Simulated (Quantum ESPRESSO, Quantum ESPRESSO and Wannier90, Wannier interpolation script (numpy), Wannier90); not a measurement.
# Turning the moments of VRu

Aim: see how the Hall vector of VRu follows the direction of the moments.

Method: PBE, plane waves, spinors with spin–orbit coupling; Wannier interpolation, in Quantum ESPRESSO and Wannier90.

## (1) Starting point

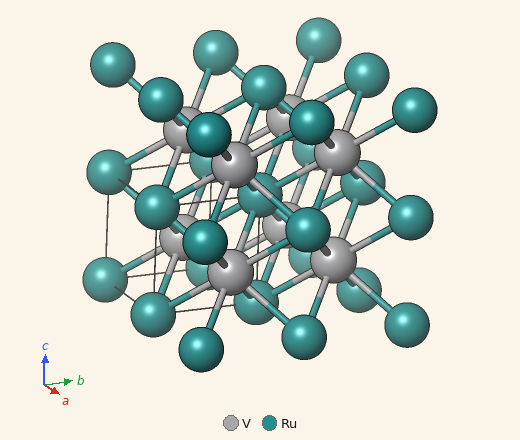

The starting structure, seen slightly off an axis (vanadium grey, ruthenium teal). 2×2×2 cells are drawn. Some periodic images of atoms are drawn too.

The cell is taken from the Crystallography Open Database. 

## (2) The state with spin–orbit coupling, Quantum ESPRESSO

Without spin–orbit coupling the anomalous Hall conductivity of a collinear magnet vanishes, so the run uses two-component states. It also sets the energy scale for the windows of the Wannier step. With the coupling on, the direction of the moments lowers the symmetry and decides which components may be finite.

Starting order: parallel moments, majority spin along (0.00, 0.00, 1.00).

Input file scf.in:

```
&control
  calculation = 'scf', prefix = 'w', outdir = './tmp', pseudo_dir = './pseudo'
/
&system
  ibrav = 0, nat = 2, ntyp = 2
  ecutwfc = 71
  occupations = 'smearing', smearing = 'fd', degauss = 0.003675
  nbnd = 55
  noncolin = .true., lspinorb = .true.
  starting_magnetization(1) = 0.173, angle1(1) = 0.0000, angle2(1) = 0.0000
  starting_magnetization(2) = 0.141, angle1(2) = 0.0000, angle2(2) = 0.0000
/
&electrons
  conv_thr = 1e-09, mixing_beta = 0.4, mixing_mode = 'plain', electron_maxstep = 100
/
CELL_PARAMETERS angstrom
 2.99000000 0.00000000 0.00000000
 0.00000000 2.99000000 0.00000000
 0.00000000 0.00000000 2.99000000
ATOMIC_SPECIES
 V 1.0 V.upf
 Ru 1.0 Ru.upf
ATOMIC_POSITIONS crystal
 V 0.50000000 0.50000000 0.50000000
 Ru 0.00000000 0.00000000 0.00000000
K_POINTS automatic
 7 7 7 0 0 0
```

Run with:

```console
$ OMP_NUM_THREADS=1 mpirun -n 8 pw.x -nk 8 -in scf.in > scf.out
```

What it wrote:

```text
[excerpt: banner, timings and solver notes left out]
Program PWSCF v.7.5 starts
     bravais-lattice index     =            0
     lattice parameter (alat)  =       5.6503  a.u.
     unit-cell volume          =     180.3890 (a.u.)^3
     number of atoms/cell      =            2
     number of atomic types    =            2
     number of electrons       =        29.00
     number of Kohn-Sham states=           55
[...]
Called by *egterg:
     Called by h_psi:
                                        0.00s GPU  (     278 calls)
     General routines
     Parallel routines
=------------------------------------------------------------------------------=
   JOB DONE.
=------------------------------------------------------------------------------=
=------------------------------------------------------------------------------=
   JOB DONE.
=------------------------------------------------------------------------------=
[key lines of the parts left out:]
total magnetization       =    -0.00    -0.00     0.50 Bohr mag/cell
!    total energy              =    -349.78641047 Ry
the Fermi energy is    21.1508 ev
convergence has been achieved in  17 iterations
```

It took 20 s on 8 MPI ranks of Arm Neoverse V2, shared host.

Read from the output:

```yaml
fermi_energy: 21.15 eV
magnetization: 0, 0, 0.5 μB
absolute_magnetization: 0.67 μB
```

The largest moment ends at 0.52 μB, far under the largest typed one.

## (3) States on the Wannier mesh

This interface needs every point of a uniform mesh, without symmetry, and many empty states for the outer window.

Input file nscf.in:

```
&control
  calculation = 'nscf', prefix = 'w', outdir = './tmp', pseudo_dir = './pseudo', verbosity = 'low'
/
&system
  ibrav = 0, nat = 2, ntyp = 2
  ecutwfc = 71
  occupations = 'smearing', smearing = 'fd', degauss = 0.003675
  nbnd = 90
  noncolin = .true., lspinorb = .true.
  starting_magnetization(1) = 0.173, angle1(1) = 0.0000, angle2(1) = 0.0000
  starting_magnetization(2) = 0.141, angle1(2) = 0.0000, angle2(2) = 0.0000
  nosym = .true., noinv = .true.
/
&electrons
  conv_thr = 1e-09, mixing_beta = 0.4, mixing_mode = 'plain', electron_maxstep = 100, diago_full_acc = .true.
/
CELL_PARAMETERS angstrom
 2.99000000 0.00000000 0.00000000
 0.00000000 2.99000000 0.00000000
 0.00000000 0.00000000 2.99000000
ATOMIC_SPECIES
 V 1.0 V.upf
 Ru 1.0 Ru.upf
ATOMIC_POSITIONS crystal
 V 0.50000000 0.50000000 0.50000000
 Ru 0.00000000 0.00000000 0.00000000
K_POINTS crystal
125
 0.0000000000 0.0000000000 0.0000000000 0.00800000
 0.0000000000 0.0000000000 0.2000000000 0.00800000
 0.0000000000 0.0000000000 0.4000000000 0.00800000
 ... (the rest of the uniform mesh)
```

Run with:

```console
$ OMP_NUM_THREADS=1 mpirun -n 8 pw.x -nk 8 -in nscf.in > nscf.out
```

What it wrote:

```text
[excerpt: banner, timings and solver notes left out]
[banner, memory and clock lines left out]
     bravais-lattice index     =            0
     lattice parameter (alat)  =       5.6503  a.u.
     unit-cell volume          =     180.3890 (a.u.)^3
     number of atoms/cell      =            2
     number of atomic types    =            2
     number of electrons       =        29.00
     number of Kohn-Sham states=           90
     kinetic-energy cutoff     =      71.0000  Ry
     charge density cutoff     =     284.0000  Ry
[...]
new r_m :   0.3572 (alat units)  2.0185 (a.u.) for type    2
     The potential is recalculated from file :
     ./tmp/w.save/charge-density
     Starting wfcs are   40 randomized atomic wfcs +   50 random wfcs
     Band Structure Calculation
     End of band structure calculation
     Number of k-points >= 100: set verbosity='high' to print the bands.
     the Fermi energy is    21.1681 ev
     (compare with:    21.1508 eV, computed in scf)
     XML data file, pseudopotentials, collected wavefunctions
                                        0.00s GPU  (     604 calls)
                                        0.00s GPU  (     604 calls)
```

The job ended after 58 s (8 MPI ranks; 7.7 min of CPU time).

## (4) Overlaps, projections and spin matrices

Overlaps between neighbouring points give spreads and the position operator; the spin matrices serve the spin current.

Input file pw2wan.in:

```
&inputpp
  outdir = './tmp', prefix = 'w', seedname = 'w'
  write_mmn = .true., write_amn = .true., write_spn = .true., spn_formatted = .true.
/
```

Run with:

```console
$ OMP_NUM_THREADS=1 mpirun -n 8 pw2wannier90.x -in pw2wan.in > pw2wannier90.out
```

What it wrote:

```text
[excerpt: banner, timings and solver notes left out]
[banner, memory and clock lines left out]
     Reading nscf_save data
     ./tmp/w.save/
     IMPORTANT: XC functional enforced from input :
     Exchange-correlation= PBE
                           (   1   4   3   4   0   0   0)
     Any further DFT definition will be discarded
     Please, verify this is what you really want
     Reading collected, re-writing distributed wavefunctions
      Spin CASE ( non-collinear )
  Wannier mode is: standalone
  -----------------
  *** Reading nnkp
  -----------------
[...]
0.500000    0.500000    0.500000  1  1  1    1.000000
[... cut ...]
  *** Compute  A projections
  Number of local k points =      125
  AMN calculated
  ---------------
  *** Compute  M
  ---------------
  Number of local k points =      125
  MMN calculated
  ------------------
  *** Compute  Spin
  ------------------
  Number of local k points =      125
  SPIN calculated
  *** Orbital terms are not computed
  *** SHC terms are not computed
  ----------------
  *** Write bands
  ----------------
  *** Plot info is not printed
  *** Parity info is not printed
  ------------
  *** Stop pp
  ------------
     Internal routines:
     Internal routines:
```

Run time: 18 s. Hardware: 8 MPI ranks; 2.3 min of CPU time.

## (5) Wannier90

The subspace is chosen for smoothness across the zone with the frozen states kept; with no localisation steps the functions are the projections of the trial orbitals on that subspace.

Input file w.win:

```
num_wann = 36
num_bands = 74
exclude_bands = 1-16
dis_win_max = 68.01
dis_froz_max = 24.15
dis_num_iter = 100
dis_conv_tol = 1e-7
dis_mix_ratio = 0.8
num_iter = 0
conv_tol = 1e-6
conv_window = 4
num_print_cycles = 50
guiding_centres = true
spinors = true
spn_formatted = true
write_u_matrices = true
begin projections
f=0.500000,0.500000,0.500000:s;p;d
f=0.000000,0.000000,0.000000:s;p;d
end projections
begin unit_cell_cart
ang
 2.99000000 0.00000000 0.00000000
 0.00000000 2.99000000 0.00000000
 0.00000000 0.00000000 2.99000000
end unit_cell_cart
begin atoms_frac
V 0.50000000 0.50000000 0.50000000
Ru 0.00000000 0.00000000 0.00000000
end atoms_frac
mp_grid = 5 5 5
begin kpoints
 0.0000000000 0.0000000000 0.0000000000
 0.0000000000 0.0000000000 0.2000000000
 0.0000000000 0.0000000000 0.4000000000
 ... (the rest of the uniform mesh)
end kpoints
```

Run with:

```console
$ OMP_NUM_THREADS=1 mpirun -n 8 wannier90.x w > wannier90.out
```

What it wrote:

```text
[excerpt: banners, tables of k-points and intermediate centres left out]
                                    SYSTEM
                                    ------
                              Lattice Vectors (Ang)
                    a_1     2.990000   0.000000   0.000000
                    a_2     0.000000   2.990000   0.000000
                    a_3     0.000000   0.000000   2.990000
                   Unit Cell Volume:      26.73090  (Ang^3)
                        Reciprocal-Space Vectors (Ang^-1)
                    b_1     2.101400   0.000000   0.000000
[...]
 All done: wannier90 exiting
```

Numbers from this step:

```yaml
gauge_invariant_spread: 26.16 Å²
diagonal_spread: 5.70e-5 Å²
off_diagonal_spread: 19.18 Å²
total_spread: 45.34 Å²
```

Interpolated by postw90 (geninterp) along a path through the zone, the model misses the run's bands near the Fermi energy by 11 meV r.m.s. (75 meV at most).

## (6) Sums over the zone

The Berry curvature peaks sharply where spin–orbit coupling splits states near the Fermi energy, so the sum is repeated on finer meshes, and a temperature smooths the occupation step.

A script takes Wannier90's subspace and gauge as they are, with no iterations of its own, and reads the exact spin matrices. Pairs of states closer than 0.02 eV are damped in the spin and orbital sums (the key broadening serves the optics alone). Meshes are rounded to multiples of the Wannier mesh, and the results are averaged over the point group, which imposes its zeros and equalities. Vectors are given as (σ_yz, σ_zx, σ_xy). The axis is that of the majority spin, which the programs print as a positive magnetization (up less down electrons); the magnetic moment of electrons points against their spin, so papers that count along it give the other sign.

Input file berry.in:

```
seed = w
model = wannier90
reduce_mesh = true
fermi_energy = 21.15076
temperature = 200
threads = 8
electrons = 13
moments = 0.000 0.000 0.521  0.000 -0.000 -0.077
meshes = 35 35 35  70 70 70  105 105 105
outer_window = 12.89 68.01
frozen_window = 12.89 24.15
broadening = 0.2
plane = -0.5 -0.0 -0.5  1 0 0  0 0 1
plane_points = 61
node_window = 0.2
node_mesh = 14
```

Run with:

```console
$ python berry.py berry.in
```

What it wrote:

```text
Wannier interpolation of Berry-phase quantities

 bands 74, functions 36, k-points 125 (5 5 5), neighbours 6
 states in the outer window: 68 to 73; frozen: 20 to 22
 subspace: Omega_I = 26.1561 A^2 [...]; least singular value of the projections 1.14e-01; [...]; share on the trial orbitals 0.9897
 total spread 45.3382 A^2
   n      centre (A)                     spread (A^2)
   1    1.4950    1.4950    1.4950     1.8797
   2    1.4950    1.4950    1.4950     1.9225
   3    1.4950    1.4950    1.4950     1.8099
   4    1.4950    1.4950    1.4950     1.8415
   5    1.4950    1.4950    1.4950     1.8100
   6    1.4950    1.4950    1.4950     1.8415
[...]
sums are averaged over 16 operations of the point group (8 with time reversal)
 Fermi level of the model for 13 electrons at 200 K: 21.1715 eV (+21 meV from the typed one)
 model ready after 10 s

 anomalous Hall conductivity at the Fermi level (S/cm)
   mesh            T = 0: yz          zx          xy    |  T: yz          zx          xy       seconds   points summed
   35   35   35          0.0         0.0       -85.4  |         0.0         0.0      -204.5      15.7     42875
   70   70   70          0.0         0.0      -288.1  |         0.0         0.0      -246.2      13.1     36000
  105  105  105          0.0         0.0      -665.3  |         0.0         0.0      -291.5      32.6     90750
 mesh 35 35 35: spin Hall z:xy x:yz y:zx      15.3    -174.3    -296.9; orbital    4495.4    4382.3    4464.2; Nernst   0.000   0.000  -1.933
 mesh 70 70 70: spin Hall z:xy x:yz y:zx      13.8    -274.8    -308.8; orbital    4517.0    4434.3    4457.4; Nernst   0.000   0.000  -1.601
 mesh 105 105 105: spin Hall z:xy x:yz y:zx      17.8    -261.9    -294.7; orbital    4519.8    4433.6    4458.2; Nernst   0.000   0.000  -1.868
 largest part removed by the averaging on the shifted mesh 35 35 35 (noise of model and mesh): ahc 11, shc 69, ohc 41

 at the Fermi level, T = 200 K: states below 13.000, density of states 2.684 /eV a cell
 anomalous Nernst conductivity yz zx xy (A/(m K)):     0.000     0.000    -1.868
 plasma energies xx yy zz (eV):    6.244    6.244    6.252
 spin moment of the model (muB):    0.000    0.000    0.572
 orbital moment about the atoms (muB):   0.0000   0.0000  -0.0098
 spin Hall conductivity ((hbar/e) S/cm); rows current, columns field
   x         0.0        0.0        0.0
             0.0        0.0     -261.9
             0.0      294.7        0.0
   y         0.0        0.0      261.9
             0.0        0.0        0.0
          -294.7        0.0        0.0
   z         0.0       17.8        0.0
           -17.8        0.0        0.0
             0.0        0.0        0.0
 orbital (atom-centred) Hall conductivity ((hbar/e) S/cm); rows current, columns field
   x         0.0        0.0        0.0
             0.0        0.0     4433.6
             0.0    -4458.2        0.0
   y         0.0        0.0    -4433.6
             0.0        0.0        0.0
          4458.2        0.0        0.0
   z         0.0     4519.8        0.0
         -4519.8        0.0        0.0
             0.0        0.0        0.0
[...]
curvature map on 61 x 61 points: largest |Omega| x y z (A^2)      841.9        0.0     1459.6

 touching points of neighbouring bands within 0.2 eV: 40 found (13 s; the search isn't exhaustive)
    k (fractional)              lower band  E-EF (eV)  Chern number
   0.0719  -0.0719   0.2082       14       0.192 line or unresolved
  -0.0719   0.0719   0.2082       14       0.192 line or unresolved
   0.4946  -0.4654   0.0000        9      -0.019 line or unresolved
   0.1484  -0.2047  -0.5000       13      -0.181 line or unresolved
  -0.2047   0.1484  -0.5000       13      -0.181 line or unresolved
  -0.1988   0.5000   0.1578       13      -0.178 line or unresolved
   0.5000  -0.1988   0.1578       13      -0.178 line or unresolved
   0.0673   0.0167   0.5000       16      -0.044 line or unresolved
   0.0000   0.1492  -0.2603       15       0.058 line or unresolved
   0.1492   0.0000  -0.2603       15       0.058 line or unresolved
   0.3086  -0.2250   0.0000       14       0.019 line or unresolved
  -0.2250   0.3086   0.0000       14       0.019 line or unresolved
  -0.3826  -0.2090   0.0000       14      -0.181 line or unresolved
  -0.2090  -0.3826   0.0000       14      -0.181 line or unresolved
   0.0000   0.4809  -0.4632        9      -0.089 line or unresolved
   0.4809   0.0000  -0.4632        9      -0.089 line or unresolved
   0.1505   0.0000   0.2944       14      -0.109       -1
   0.0000   0.1505   0.2944       14      -0.109       -1
   0.3711   0.0000   0.1510       16       0.165 line or unresolved
   0.0000   0.3711   0.1510       16       0.165 line or unresolved
   0.1243   0.0000   0.3988       16       0.109 line or unresolved
   0.0000   0.1243   0.3988       16       0.109 line or unresolved
   0.3817   0.2094   0.0000       14      -0.178 line or unresolved
   0.2094   0.3817   0.0000       14      -0.178 line or unresolved
   0.0132   0.2752   0.2346       14       0.112 line or unresolved
   0.2752   0.0132   0.2346       14       0.112 line or unresolved
   0.1558   0.2234   0.0000       13       0.001 line or unresolved
   0.2234   0.1558   0.0000       13       0.001 line or unresolved
  -0.1505   0.0000  -0.2944       14      -0.109       +1
   0.0000  -0.1505  -0.2944       14      -0.109       +1
  -0.1959   0.1596   0.0000       13       0.104 line or unresolved
   0.1596  -0.1959   0.0000       13       0.104 line or unresolved
   0.0132   0.2752  -0.2346       14       0.112 line or unresolved
   0.2752   0.0132  -0.2346       14       0.112 line or unresolved
  -0.2758   0.0000   0.2323       14       0.104 line or unresolved
   0.0000  -0.2758   0.2323       14       0.104 line or unresolved
   0.5000   0.1988  -0.1578       13      -0.178 line or unresolved
   0.1988   0.5000  -0.1578       13      -0.178 line or unresolved
   0.0000  -0.1505   0.2944       14      -0.109       -1
  -0.1505   0.0000   0.2944       14      -0.109       -1

 done after 92 s
```

It took 93 s on 8 threads; peak memory 0.61 GiB; 9.5 min of CPU time.

Counting electrons on the dense mesh moves the Fermi energy by +21 meV from the typed one; the mesh and smearing of the self-consistent run and the miss of the model all enter. All sums of the script use the moved value.

The model follows the run's bands within 1.5 eV of the Fermi energy to 11 meV r.m.s. and 75 meV at worst, inside the 50 and 400 meV that were set as limits.

On the meshes from coarse to fine the Hall conductivity along the spin axis at 200 K reads -204, -246 and -292 S/cm. The last step changes it by about 16 %, so the sum is not converged.

On the meshes from coarse to fine the spin Hall component z:xy at 200 K reads 15, 14 and 18 (hbar/e) S/cm. The value is small, and the last step changes it by about 4.

T = 200 K, mesh [105, 105, 105]. Anomalous Hall conductivity, xy against shift of the Fermi energy, zero at the neutral filling:

| shift of the Fermi energy (eV) | anomalous Hall conductivity, xy (S/cm) |
| --- | --- |
| -1.4 | 2.50 |
| -1.2 | 46.2 |
| -1.0 | 0 |
| -0.8 | 6.8 |
| -0.6 | 108 |
| -0.4 | 97.5 |
| -0.2 | -222 |
| 0.0 | -291 |
| 0.2 | -216 |
| 0.4 | -3.3 |
| 0.6 | -545 |
| 0.8 | 125 |
| 1.0 | 162 |
| 1.2 | 342 |
| 1.4 | -125 |

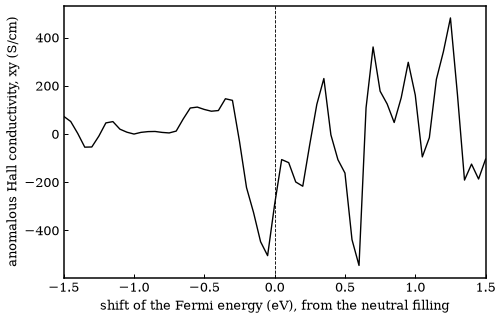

Anomalous Hall conductivity, xy, plotted against shift of the Fermi energy.

T = 200 K, mesh [105, 105, 105]. The spin Hall conductivity, z:xy by shift of the Fermi energy, zero at the neutral filling:

| shift of the Fermi energy (eV) | spin Hall conductivity, z:xy ((hbar/e) S/cm) |
| --- | --- |
| -1.50 | 4.2 |
| -1.25 | 30.2 |
| -1.00 | -22.5 |
| -0.75 | -31.4 |
| -0.50 | -77 |
| -0.25 | 90.6 |
| 0.00 | 17.8 |
| 0.25 | 239 |
| 0.50 | 318 |
| 0.75 | 347 |
| 1.00 | 121 |
| 1.25 | -6 |
| 1.50 | -156 |

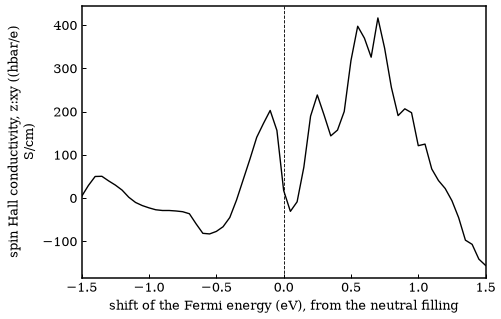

Spin Hall conductivity, z:xy, plotted against shift of the Fermi energy.

## (7) Self-consistent run, Quantum ESPRESSO

The moments are set along another axis, and the chain is run anew.

Starting order: parallel moments, majority spin along (0.58, 0.58, 0.58).

Edit scf.in of step 2 so:

```diff
@@ -9,4 +9,4 @@
   noncolin = .true., lspinorb = .true.
-  starting_magnetization(1) = 0.173, angle1(1) = 0.0000, angle2(1) = 0.0000
-  starting_magnetization(2) = 0.141, angle1(2) = 0.0000, angle2(2) = 0.0000
+  starting_magnetization(1) = 0.173, angle1(1) = 54.7356, angle2(1) = 45.0000
+  starting_magnetization(2) = 0.141, angle1(2) = 54.7356, angle2(2) = 45.0000
 /
```

Run with:

```console
$ OMP_NUM_THREADS=1 mpirun -n 8 pw.x -nk 8 -in scf.in > scf.out
```

What it wrote:

```text
[excerpt: banner, timings and solver notes left out]
[banner, memory and clock lines left out]
     bravais-lattice index     =            0
     lattice parameter (alat)  =       5.6503  a.u.
     unit-cell volume          =     180.3890 (a.u.)^3
     number of atoms/cell      =            2
     number of atomic types    =            2
     number of electrons       =        29.00
[...]
xc contribution           =     -57.07184976 Ry
     ewald contribution        =    -272.45667280 Ry
     total magnetization       =     0.29     0.29     0.29 Bohr mag/cell
     absolute magnetization    =     0.67 Bohr mag/cell
     convergence has been achieved in  17 iterations
     XML data file, charge density, pseudopotentials, collected wavefunctions
                                        0.00s GPU  (     336 calls)
                                        0.00s GPU  (     336 calls)
[key lines of the parts left out:]
!    total energy              =    -349.78641044 Ry
the Fermi energy is    21.1508 ev
```

The job ended after 23 s (8 MPI ranks).

This step gave:

| Item | Value |
| --- | --- |
| Fermi energy | 21.15 eV |
| magnetization | 0.29, 0.29, 0.29 μB |
| absolute magnetization | 0.67 μB |

The largest moment ends at 0.52 μB, far under the largest typed one.

(Continued in part 2 of 2.)

[Logs and program files are shortened in this print: banners, set-up blocks, solver, clock and traceback lines can be left out without a mark of their own.]

[Logs are printed without paths, hosts, clocks, repeated set-up lines and the standing remarks that a program may print on its own settings, such as how far it seeks lower states.]

[Hosts, paths, dates, database ids (printed as entryN), source tags and the programs' standing remarks are cut or masked in the printed files.]

[Where a cell is said to come from a database of computed structures, the database is the Materials Project.]

[Lattice constants of own cells that a recipe calls measured were typed without a cited source.]
